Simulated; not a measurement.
# Infrared spectrum of CsBr from first principles

CsBr, cubic, space group Pm3̄m (No. 221), with a = 4.138 Å. Zone-centre modes computed with LDA by linear response (a plane-wave cutoff of 490 eV and 6 × 6 × 6 k-points), at the computed lattice constants. Each line is drawn with a width of 4 cm⁻¹, chosen for the plot; the lines are those of transverse modes, and the longitudinal ones of polar modes lie higher.

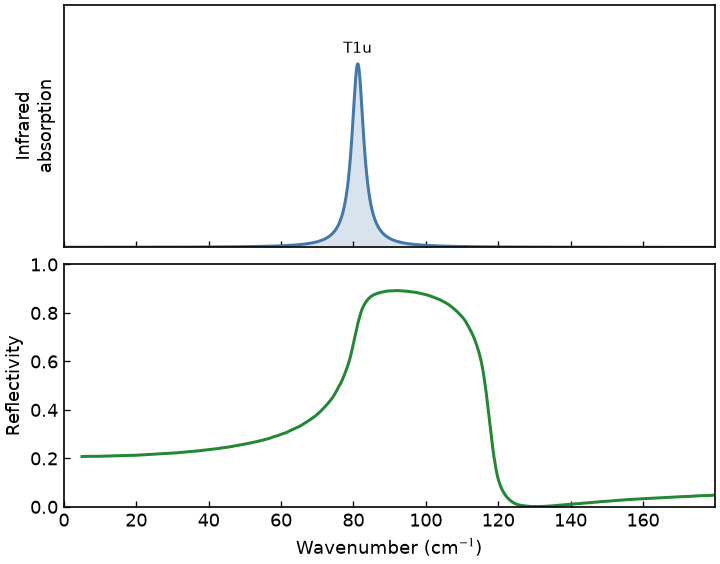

With two atoms in the primitive cell there are 3 optical modes. The two transverse ones lie at 81.2 cm⁻¹; the longitudinal one is lifted by its electric field. The crystal has a centre of inversion, so no mode shows in both spectra. The vibrations raise the dielectric constant from 3.38 (electrons alone) to 7.13. By the Lyddane–Sachs–Teller relation the longitudinal partner of the single infrared mode then lies at 118 cm⁻¹. More than 80 % of the light is reflected from about 80 to 110 cm⁻¹: the reststrahlen band. The reflectivity treats each mode as an oscillator whose damping is assumed to be 2 % of its frequency.

Measured cost: 75 s on 2 threads of Arm Neoverse N1, shared host (DFPT phonons and Raman tensors, LDA, CsBr, 2 atoms, k-mesh 6×6×6, cutoff 489.8 eV).
